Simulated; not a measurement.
# CaO: spectra, masses and deformation potentials

Aim: levels on a fine mesh, and what follows from them: optical spectra of independent particles, band edges or the Fermi surface. Runs: cell and atoms relaxed (PAW); reference run (PAW); unstrained (PAW); all lengths changed by -0.5 % (PAW); all lengths changed by +0.5 % (PAW); z strained by -0.5 %, x and y held (PAW); z strained by +0.5 %, x and y held (PAW); equal xy, yz and zx engineering shears of -0.5 % (PAW); equal xy, yz and zx engineering shears of +0.5 % (PAW); atom 1 moved by (0.010, 0.010, 0.010) Å (PAW); atom 1 moved by (-0.010, -0.010, -0.010) Å (PAW).

Method: DFT PBEsol, frozen-core PAW, scalar-relativistic unless said.

**1. The structure to begin with**

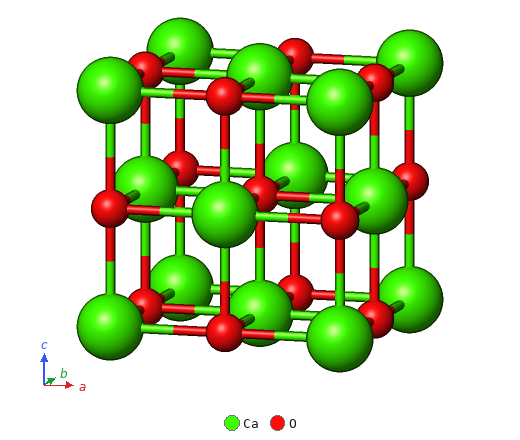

The starting structure, seen slightly off an axis (calcium green, oxygen red). Atoms on the faces are drawn again on the opposite ones. The cell drawn here is the conventional one.

As a file:

```cif
data_structure
_symmetry_space_group_name_H-M 'Fm-3m'
_symmetry_Int_Tables_number 225
_cell_length_a 4.8130
_cell_length_b 4.8130
_cell_length_c 4.8130
_cell_angle_alpha 90.000
_cell_angle_beta 90.000
_cell_angle_gamma 90.000
_cell_volume 111.49
loop_
_atom_site_label
_atom_site_type_symbol
_atom_site_symmetry_multiplicity
_atom_site_Wyckoff_symbol
_atom_site_fract_x
_atom_site_fract_y
_atom_site_fract_z
_atom_site_occupancy
Ca1 Ca 4 a 0.00000 0.00000 0.00000 1
O1 O 4 b 0.50000 0.00000 0.00000 1
```

Cartesian axes are those of the input's lattice vectors. The structure goes back to a database entry.

**2. Cell and atoms relaxed, PAW**

The input, input.yaml:

```yaml
crystal:
  lattice:
    - [0.0, 2.4065, 2.4065]
    - [2.4065, 0.0, 2.4065]
    - [2.4065, 2.4065, 0.0]
  atoms:
    - { symbol: Ca, position: [0.0, 0.0, 0.0] }
    - { symbol: O, position: [0.5, 0.5, 0.5] }
kpoints:
  mp_grid: { grid: [12, 12, 12] }
scf:
  occupations: { method: fermi_dirac, width: 0.08 }
hamiltonian:
  xc: pbesol
  pseudopotentials: { kind: paw }
relax:
  f_tol: 0.002
  max_steps: 80
  cell: {}
output:
  forces: true
  stress: true
  write_density: true
  write_potential: true
  elf: true
  volumetric_format: npy
```

On the command line:

```
dft run input.yaml --threads 1 --pin off --max-ram 3072MiB --backend cpu --events-out ev --progress --plain --runs-dir out
```

The log of the run, shortened:

```text
[...]
Pseudopotentials: kind: paw
Pseudopotential: Ca, paw, valence charge 10, recommended cutoff 420 eV (normal), Ca.paw
Pseudopotential: O, paw, valence charge 6, recommended cutoff 420 eV (normal), O.paw
Functional definition: PBEsol
[...]
Crystal: 2 atoms, lattice volume = 27.873 Å³
Basis set: ecut = 420 eV, 537 PW (Γ), exchange–correlation on 48×48×48 points (8 copies of the dense FFT grid, shifted against one another)
Bands: 12, of which v1, the nominal top of the filled ones, is band 8 counted from 1 (7 counted from 0)
Symmetry: 48 space group operations
Space group: Fm-3m (ITA 225), of the structure as read, at distance tolerance 3.0e-5 Å
k-points: 72 of 1728
[...]
relax step   2: F+E_penalty+E_count = -2358.10680193 eV  Δ(F+E_penalty+E_count) = -9.843e-3 eV  max|allowed force component| = 6.590e-30 eV/Å  Δτ_max = 0.0000 Å  P = +0.729 GPa  Ω = 26.949 Å³  energy of the carried Pulay correction = +2.632e-3 eV  (5 SCF iters, dr2 threshold 2.00e-7 eV, accepted)
[...]
relax step   3: F+E_penalty+E_count = -2358.10667861 eV  Δ(F+E_penalty+E_count) = +1.233e-4 eV  max|allowed force component| = 4.503e-30 eV/Å  Δτ_max = 0.0000 Å  P = -0.031 GPa  Ω = 27.120 Å³  energy of the carried Pulay correction = +2.141e-3 eV  (5 SCF iters, dr2 threshold 2.00e-7 eV, accepted)
[...]
SCF iter   1: F=—  HF=-2358.104887 eV  |F-HF|=—  |Δ(HF+E_count)|=         —  Δρ=1.82e-4  dr2=1.40e-6  ethr=3.33e-6  ⟨swp⟩=2.5  Hψ=7915  notcnv=0
[...]
```

**3. The log goes on: cell and atoms relaxed by PAW**

The log, continued, shortened:

```text
SCF iter   2: F=—  HF=-2358.104898 eV  |F-HF|=—  |Δ(HF+E_count)|=   1.16e-5  Δρ=9.29e-5  dr2=9.62e-7  ethr=8.73e-9  ⟨swp⟩=2.0  Hψ=1205  notcnv=0
[...]
relax step   4: F+E_penalty+E_count = -2358.10489846 eV  Δ(F+E_penalty+E_count) = +1.780e-3 eV  max|allowed force component| = 5.095e-30 eV/Å  Δτ_max = 0.0000 Å  P = -0.157 GPa  Ω = 27.120 Å³  stress off target by 1.57e-1 GPa  SCF on the basis re-selected at this cell (its energy is not [...]
  cell:  # Å, volume = 27.0843 Å³
    - [7.786365387768573e-34, 2.383576240354556, 2.383576240354556]
    - [2.383576240354556, 5.095372032895584e-35, 2.383576240354556]
    - [2.383576240354556, 2.383576240354556, -1.894841474733048e-34]
  atoms:
    - { symbol: Ca, position: [-2.6676777399890847e-35, -5.602123253983527e-34, -1.3338388699963521e-34] }
    - { symbol: O, position: [0.5, 0.5, 0.5] }
```

It took 6.4 s on 1 thread of Arm Neoverse V2, shared host; peak memory 0.3 GiB.

Step by step:

```csv
step,energy from step 1 (eV/cell),largest force component (eV/Å),pressure (GPa),volume (Å³)
1,0.0000,0.0000,-3.12,27.87
2,-0.0098,0.0000,0.73,26.95
3,-0.0097,0.0000,-0.03,27.12
4,-0.0079,0.0000,-0.16,27.12
5,-0.0081,0.0000,0.00,27.08
6,-0.0079,0.0000,-0.01,27.08
```

Step 1 is the start. Steps 4, 6 repeat the geometry before on a plane-wave basis chosen anew for that cell, so the energy can jump there without any move; the table keeps such jumps.

| input's cell | before | after | change |
| --- | --- | --- | --- |
| a (Å) | 3.403 | 3.371 | -1.0 % |
| b (Å) | 3.403 | 3.371 | -1.0 % |
| c (Å) | 3.403 | 3.371 | -1.0 % |
| volume (Å³/atom) | 13.94 | 13.54 | -2.8 % |

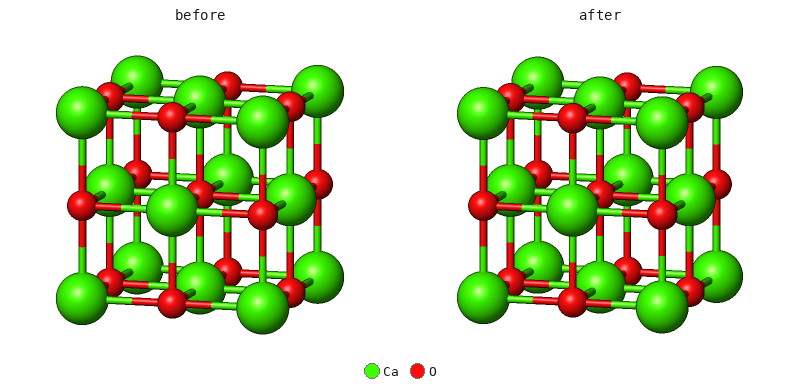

Before and after, at one scale.

**4. Reference run, fine mesh, PAW**

The input, input.yaml:

```yaml
crystal:
  lattice:
    - [0.0, 2.38357624035, 2.38357624035]
    - [2.38357624035, 0.0, 2.38357624035]
    - [2.38357624035, 2.38357624035, 0.0]
  atoms:
    - { symbol: Ca, position: [0.0, 0.0, 0.0] }
    - { symbol: O, position: [0.5, 0.5, 0.5] }
kpoints:
  mp_grid: { grid: [10, 10, 10] }
scf:
  occupations: { method: fixed }
hamiltonian:
  xc: pbesol
  pseudopotentials: { kind: paw }
output:
  forces: true
  stress: true
  eigenvalues: true
  eigenstates:
    nscf_kmesh: { grid: [14, 14, 14] }
    de_dk: true
    e_range: [-9, 13.54444552941]
  optics:
    e_range: [0, 20]
    de: 0.2
    sigma: 0.1
    bands: { spectra_wanted_up_to: 20 }
    nscf_kmesh: { grid: [14, 14, 14] }
checkpoint:
  write: ck
  write_wavefunctions: false
```

On the command line:

```
dft run input.yaml --threads 1 --pin off --max-ram 3072MiB --backend cpu --events-out ev --progress --plain --runs-dir out
```

The log of the run:

```text
Engine: dft
[... 4 set-up lines as earlier in the session ...]
  exchange = pbesol_x
  correlation = pbesol_c
Crystal: 2 atoms, lattice volume = 27.084 Å³
Basis set: ecut = 420 eV, 531 PW (Γ), exchange–correlation on 48×48×48 points (8 copies of the dense FFT grid, shifted against one another)
Bands: 12, of which v1, the nominal top of the filled ones, is band 8 counted from 1 (7 counted from 0)
[... 2 set-up lines as earlier in the session ...]
k-points: 47 of 1000
Non-local potential: Ca, projectors of the file, l = 0: 3, l = 1: 2, l = 2: 2
Non-local potential: O, projectors of the file, l = 0: 2, l = 1: 2, l = 2: 1
PAW form: soft (Blöchl's): semilocal exchange-correlation on the pseudo side does not see the compensation charge
PAW frozen core: Ca, regenerated for the run's functional, and the local potential with it (the file was generated under x = pbe(κ = 0.804, μ = 0.2195149727645171), c = pbe(β = 0.06672455060314922))
PAW frozen core: O, regenerated for the run's functional, and the local potential with it (the file was generated under x = pbe(κ = 0.804, μ = 0.2195149727645171), c = pbe(β = 0.06672455060314922))
PAW one-centre angular grid: Ca, 110 points (default); XC on 64 Gauss nodes
PAW one-centre angular grid: O, 110 points (default); XC on 64 Gauss nodes
Initial density: superposition of atomic densities (neutral atoms: chi_scale 0, normalization atom), corrected by the library's trained network
Initial wavefunctions: pseudopotential atomic-orbital guess
Functional: x = pbesol(κ = 0.804, μ = 0.12345679012345678), c = pbesol(β = 0.046)
SCF iter   1: F=—  HF=-2358.118571 eV  |F-HF|=—  |Δ(HF+E_count)|=         —  Δρ=1.46e-2  dr2=5.13e-2  ethr=1.77e-3  ⟨swp⟩=4.8  Hψ=3312  notcnv=0  defer=14
preconditioner: auto → none  [insulator: Δε(μ)=3.330 eV  Ē_g=18.028 eV  n_scr=8 (ndim 8)  ℏωp=26.7 eV  f_vac=0.000  ε∞_Penn≈3.2]
SCF iter   2: F=—  HF=-2358.112764 eV  |F-HF|=—  |Δ(HF+E_count)|=   5.81e-3  Δρ=1.18e-2  dr2=3.21e-2  ethr=3.20e-4  ⟨swp⟩=2.0  Hψ=1222  notcnv=0  defer=82
SCF iter   3: F=—  HF=-2358.104935 eV  |F-HF|=—  |Δ(HF+E_count)|=   7.83e-3  Δρ=1.28e-3  dr2=4.05e-4  ethr=2.01e-4  ⟨swp⟩=2.0  Hψ=805  notcnv=0  defer=88
SCF iter   4: F=—  HF=-2358.104865 eV  |F-HF|=—  |Δ(HF+E_count)|=   6.93e-5  Δρ=3.62e-4  dr2=1.16e-5  ethr=2.53e-6  ⟨swp⟩=2.0  Hψ=983  notcnv=0  defer=90
SCF iter   5: F=—  HF=-2358.104878 eV  |F-HF|=—  |Δ(HF+E_count)|=   1.32e-5  Δρ=1.40e-4  dr2=5.05e-6  ethr=7.24e-8  ⟨swp⟩=2.0  Hψ=752  notcnv=0  defer=1
SCF iter   6: F=—  HF=-2358.104877 eV  |F-HF|=—  |Δ(HF+E_count)|=   1.64e-6  Δρ=3.05e-5  dr2=2.37e-7  ethr=3.16e-8  ⟨swp⟩=2.0  Hψ=694  notcnv=0
SCF iter   7: F=—  HF=-2358.104877 eV  |F-HF|=—  |Δ(HF+E_count)|=   3.55e-7  Δρ=4.11e-6  dr2=4.21e-9  ethr=1.48e-9  ⟨swp⟩=2.0  Hψ=705  notcnv=0
SCF iter   8: F=—  HF=-2358.104877 eV  |F-HF|=—  |Δ(HF+E_count)|=  9.37e-10  Δρ=2.29e-7  dr2=1.23e-11  ethr=2.63e-11  ⟨swp⟩=2.0  Hψ=716  notcnv=0
SCF iter   9: F=-2358.104877 eV  HF=-2358.104877 eV  |F-HF|=4.55e-13  |Δ(HF+E_count)|=  2.27e-12  Δρ=1.80e-8  dr2=4.47e-14  ethr=1.00e-12  ⟨swp⟩=5.3  Hψ=2281  notcnv=0
SCF 1 converged in 9 iterations: F = -2358.104877 eV  dr2 = 4.47e-14
NSCF: frozen V_eff on 104 k-points
Optics k sum: 0 of 104 k-points
[...]
NSCF: frozen V_eff on 1 k-points
NSCF: frozen V_eff on 1 k-points
NSCF: frozen V_eff on 104 k-points
output.optics: what the bands over the 24 summed would add to eps1, eps2 and the energy-loss function is held between a lower and an upper bound (7 Lanczos steps). eps1, eps2 and their loss function (loss_summed_bands) are given on every row as the summed bands alone make them. Along an axis, on a row where the two bounds hold the loss function to about 1 % of the greater of itself and 0.5 % of |1/eps|, its cell (loss_completed) is given, with the completed eps1 and eps2 that it is formed of (a cell that is left empty reads nan in the table and null in the record). The two bounds hold it so along every axis on all 101 rows up to 20.000 eV. The run works to bound the rows up to 20.000 eV and no higher ones: a peak of the loss function over that energy may be left empty with no warning. To have the run work for it, set output.optics.bands.spectra_wanted_up_to to a higher energy. perfect_screening_sum, loss_f_sum_n_eff and, beside carriers, perfect_screening_limit are those of loss_summed_bands: over the bounded function the two sums would run over rows that are not all bounded, and lack what the bands left out lay past the top of the energy grid. Bounded is said of the bands left out alone, which are those that the basis at basis.ecutwfc holds: it says nothing of that cutoff, of the k-point mesh, of what the sum inside its cells errs by (eps2_relative_error), of the factors of all_electron_strengths, nor of how far the SCF is converged. The bands left out are taken at the k-points, and what their mean over the points' cells stands off that by is in neither bound: the run's estimate of it, which the test of a row counts in, is 0.05 % of |eps| at the most among the values given; where the mean stood off by over 0.5 % the points' spread read 0.1 to 3 times that
SCF converged after 9 iterations
Free energy (F): -2358.104877 eV
Harris-Foulkes:  -2358.104877 eV  (|F-HF|=4.55e-13)
Internal energy: -2358.104877 eV  (E = F + TS)
E sigma→0 (E₀):  -2358.104877 eV
Fermi energy:    7.812228 eV
--- Per-component energies (eV) ---
  E_band       = -96.845923
  E_kinetic    = 455.580026
  E_local      = -877.085061  (includes V_loc(G=0)·N_el)
  E_nonlocal   = 112.866632
  E_hartree    = 289.354347
  E_xc         = -210.709454
  E_vxc        = -266.547851  (∫ρ·V_xc dr)
  E_paw        = -989.035891  (= ΣΔE_a)
  E_vpaw       = -100.370767  (= ΣTr[D̂ρ^β])
  E_aug_tail   = 0.002397  (compensation charges beyond the density's cutoff)
  E_ewald      = -1139.231956
  E_core_change = 0.154082  (= ΣΔE_core)
  E_smearing   = -0.000000  (= −TS)
  E_closure    = 0.000000  (closes the sum)
  Σ components = -2358.104877   (vs F -2358.104877, Δ=0.00e0)
--- Forces (eV/Å), atoms counted from 1 ---
  atom   1  Ca    -0.00000000     0.00000000     0.00000000
  atom   2  O      0.00000000    -0.00000000    -0.00000000
  max |Σ_I F_I| component: 1.47e-29 eV/Å
--- Stress (GPa, compression-positive) ---
       -0.007040       0.000000       0.000000
       -0.000000      -0.007040      -0.000000
        0.000000       0.000000      -0.007040
  P = ⅓ Tr σ = -0.0070 GPa (-0.070 kbar)
--- Band table (eV; the first three rows and the last of 47) ---
  k-point 0: bands = ["-29.4754", "-10.3013", "-10.3013", "-10.3013", "-7.6642", "7.8122", "7.8122", "7.8122", "12.5916", "14.0788", "14.0788", "14.0788"]
  k-point 1: bands = ["-29.4642", "-10.4690", "-10.3069", "-10.3069", "-7.4912", "7.4376", "7.6659", "7.6659", "13.0588", "14.0383", "14.2576", "14.2576"]
  k-point 2: bands = ["-29.4347", "-10.8377", "-10.3216", "-10.3216", "-7.1075", "6.6383", "7.3162", "7.3162", "13.9502", "14.2248", "14.7523", "14.7523"]
  k-point 46: bands = ["-29.3204", "-10.8340", "-10.7765", "-10.7040", "-7.0132", "6.5611", "6.6368", "6.8778", "13.3239", "15.0095", "16.3792", "17.5867"]
--- Fermi surface from the table of eigenstates not read: on its mesh, or on one of the eight of every second point, the electrons fill whole bands (an insulator's do; a metal wants a denser output.eigenstates.nscf_kmesh) ---
```

Wall time 13 s (1 thread of Arm Neoverse V2, shared host); peak memory 0.67 GiB.

Dielectric function (mesh 14×14×14, lines of 0.1 eV; smoothed further over energy, so single values depart from the program's file; independent particles, no excitons); n, R and the loss function are for light polarised along x:

```
E (eV)  Re εxx  Im εxx     n      R   loss
   1.0    4.07    0.00  2.02  0.114  0.000
   1.8    4.19    0.00  2.05  0.118  0.000
   2.6    4.43    0.00  2.11  0.127  0.000
   3.4    4.93    0.00  2.22  0.144  0.000
   4.2    5.95    1.26  2.45  0.181  0.034
   5.0    5.57    2.25  2.41  0.186  0.062
   5.8    5.03    2.97  2.33  0.189  0.087
   6.6    4.17    3.27  2.18  0.183  0.116
   7.4    4.13    3.38  2.18  0.186  0.119
   8.2    4.42    5.29  2.38  0.248  0.111
   9.0    1.54    4.59  1.79  0.241  0.196
   9.8   -0.04    7.32  1.91  0.371  0.137
  10.6   -2.06    2.77  0.83  0.455  0.232
  11.4   -1.60    1.45  0.53  0.499  0.310
  12.2   -0.15    0.40  0.37  0.316  2.216
  13.0    0.53    0.39  0.77  0.036  0.899
  13.8    1.00    0.33  1.01  0.007  0.302
  14.6    1.66    0.47  1.30  0.023  0.158
  15.4    1.12    1.72  1.26  0.096  0.409
  16.2    0.97    1.17  1.12  0.060  0.506
  17.0    0.90    1.09  1.08  0.058  0.547
  17.8    0.98    0.92  1.08  0.042  0.510
  18.6    1.43    0.96  1.26  0.040  0.323
  19.4    0.85    0.79  1.00  0.037  0.588
```

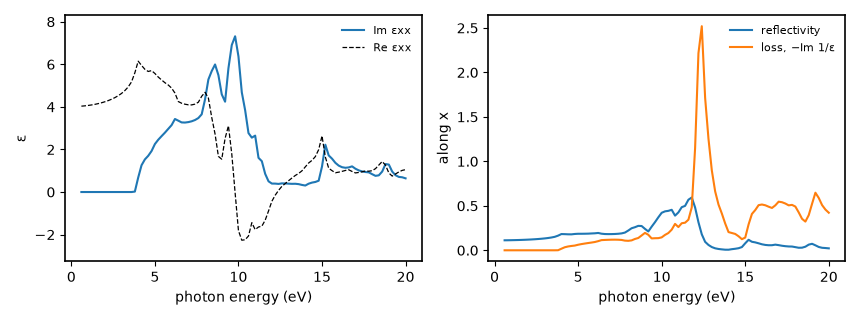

Dielectric function, reflectivity and loss function (mesh 14×14×14, lines of 0.1 eV).

On the fine mesh the gap is 3.544 eV and the least direct gap 3.916 eV.

**5. Reference run, band extrema, PAW**

The input, input.yaml:

```yaml
crystal:
  lattice:
    - [0.0, 2.38357624035, 2.38357624035]
    - [2.38357624035, 0.0, 2.38357624035]
    - [2.38357624035, 2.38357624035, 0.0]
  atoms:
    - { symbol: Ca, position: [0.0, 0.0, 0.0] }
    - { symbol: O, position: [0.5, 0.5, 0.5] }
kpoints:
  mp_grid: { grid: [10, 10, 10] }
scf:
  occupations: { method: fixed }
hamiltonian:
  xc: pbesol
  pseudopotentials: { kind: paw }
output:
  eigenstates:
    kpoints:
      - [0.0, -0.5, -0.5]
      - [0.0, -0.49810321, -0.49810321]
      - [0.0, -0.496206421, -0.496206421]
      - [0.0, -0.492412841, -0.492412841]
      - [0.00189679, -0.5, -0.49810321]
      - [0.003793579, -0.5, -0.496206421]
      - [0.007587159, -0.5, -0.492412841]
      - [0.00189679, -0.49810321, -0.5]
      - [0.003793579, -0.496206421, -0.5]
      - [0.007587159, -0.492412841, -0.5]
      - [0.001341233, -0.498658767, -0.497317534]
      - [0.002682466, -0.497317534, -0.494635069]
      - [0.005364931, -0.494635069, -0.489270137]
      - [0.002682466, -0.498658767, -0.498658767]
      - [0.005364931, -0.497317534, -0.497317534]
      - [0.010729863, -0.494635069, -0.494635069]
      - [0.002190224, -0.497809776, -0.497809776]
      - [0.004380448, -0.495619552, -0.495619552]
      - [0.008760896, -0.491239104, -0.491239104]
      - [-0.000774361, -0.500774361, -0.498451278]
      - [-0.001548722, -0.501548722, -0.496902555]
      - [-0.003097445, -0.503097445, -0.493805111]
      - [0.0, 0.0, 0.0]
      - [0.0, 0.00189679, 0.00189679]
      - [0.0, 0.003793579, 0.003793579]
      - [0.0, 0.007587159, 0.007587159]
      - [0.00189679, 0.0, 0.00189679]
      - [0.003793579, 0.0, 0.003793579]
      - [0.007587159, 0.0, 0.007587159]
      - [0.00189679, 0.00189679, 0.0]
      - [0.003793579, 0.003793579, 0.0]
      - [0.007587159, 0.007587159, 0.0]
      - [0.001341233, 0.001341233, 0.002682466]
      - [0.002682466, 0.002682466, 0.005364931]
      - [0.005364931, 0.005364931, 0.010729863]
      - [0.002190224, 0.002190224, 0.002190224]
      - [0.004380448, 0.004380448, 0.004380448]
      - [0.008760896, 0.008760896, 0.008760896]
      - [-0.000774361, -0.000774361, 0.001548722]
      - [-0.001548722, -0.001548722, 0.003097445]
      - [-0.003097445, -0.003097445, 0.006194889]
      - [0.0, -0.5, -0.5]
      - [0.0, -0.49810321, -0.49810321]
      - [0.0, -0.496206421, -0.496206421]
      - [0.0, -0.492412841, -0.492412841]
      - [0.00189679, -0.5, -0.49810321]
      - [0.003793579, -0.5, -0.496206421]
      - [0.007587159, -0.5, -0.492412841]
      - [0.00189679, -0.49810321, -0.5]
      - [0.003793579, -0.496206421, -0.5]
      - [0.007587159, -0.492412841, -0.5]
      - [0.001341233, -0.498658767, -0.497317534]
      - [0.002682466, -0.497317534, -0.494635069]
      - [0.005364931, -0.494635069, -0.489270137]
      - [0.002682466, -0.498658767, -0.498658767]
      - [0.005364931, -0.497317534, -0.497317534]
      - [0.010729863, -0.494635069, -0.494635069]
      - [0.002190224, -0.497809776, -0.497809776]
      - [0.004380448, -0.495619552, -0.495619552]
      - [0.008760896, -0.491239104, -0.491239104]
      - [-0.000774361, -0.500774361, -0.498451278]
      - [-0.001548722, -0.501548722, -0.496902555]
      - [-0.003097445, -0.503097445, -0.493805111]
    de_dk: true
    e_range: [-3, 6.544450081502]
checkpoint:
  read: ck
  post_process_only: true
```

On the command line:

```
dft run input.yaml --threads 1 --pin off --max-ram 3072MiB --backend cpu --events-out ev --progress --plain --runs-dir out
```

The log of the run, shortened:

```text
basis.xc_grid: this run sums the functional at the earlier run's level, 2; the deck as this run reads it gives 1
[...]
[... 4 set-up lines as earlier in the session ...]
[...]
Crystal: 2 atoms, lattice volume = 27.084 Å³
[...]
Frozen density: held to its close (this run's Kohn–Sham map moves it by 0.729 times the closing residual that it is held to, a close tighter than 2.5e-8 e/Å³ being held as that figure; up to 4 times is held)
Free energy (F): -2358.104877 eV
[...]
E sigma→0 (E₀):  -2358.104877 eV
Fermi energy:    7.812228 eV
[...]
--- Band table (eV; the first three rows and the last of 47) ---
  k-point 0: bands = ["-29.4754", "-10.3013", "-10.3013", "-10.3013", "-7.6642", "7.8122", "7.8122", "7.8122", "12.5916", "14.0788", "14.0788", "14.0788"]
[...]
```

Wall time 1.2 s (1 thread of Arm Neoverse V2, shared host); peak memory 0.23 GiB.

Band extrema and masses (electron masses, negative for holes; branches count from the edge):

| side | k | valleys | level (eV) | direction | branch | mass |
| --- | --- | --- | --- | --- | --- | --- |
| conduction | X | 3 | 3.544 | 100 | 1 | 1.388 |
| conduction | X | 3 | 3.544 | 010 | 1 | 0.420 |
| conduction | X | 3 | 3.544 | 001 | 1 | 0.420 |
| conduction | X | 3 | 3.544 | 110 | 1 | 0.644 |
| conduction | X | 3 | 3.544 | 111 | 1 | 0.547 |
| valence | Γ | 1 | 0.000 | 100 | 1 | -2.781 |
| valence | Γ | 1 | 0.000 | 100 | 2 | -2.781 |
| valence | Γ | 1 | 0.000 | 100 | 3 | -0.339 |
| valence | Γ | 1 | 0.000 | 010 | 1 | -2.781 |
| valence | Γ | 1 | 0.000 | 010 | 2 | -2.781 |
| valence | Γ | 1 | 0.000 | 010 | 3 | -0.339 |
| valence | Γ | 1 | 0.000 | 001 | 1 | -2.781 |
| valence | Γ | 1 | 0.000 | 001 | 2 | -2.781 |
| valence | Γ | 1 | 0.000 | 001 | 3 | -0.339 |
| valence | Γ | 1 | 0.000 | 110 | 1 | -2.781 |
| valence | Γ | 1 | 0.000 | 110 | 2 | -1.006 |
| valence | Γ | 1 | 0.000 | 110 | 3 | -0.431 |
| valence | Γ | 1 | 0.000 | 111 | 1 | -1.278 |
| valence | Γ | 1 | 0.000 | 111 | 2 | -1.278 |
| valence | Γ | 1 | 0.000 | 111 | 3 | -0.475 |
| valence | X | 3 | -0.371 | 100 | 1 | -71.582 |
| valence | X | 3 | -0.371 | 100 | 2 | -71.582 |
| valence | X | 3 | -1.307 | 100 | 3 | -1.020 |
| valence | X | 3 | -0.371 | 010 | 1 | -1.054 |
| valence | X | 3 | -0.371 | 010 | 2 | -0.629 |
| valence | X | 3 | -1.307 | 010 | 3 | 11.688 |

[end of part 1 of 2]
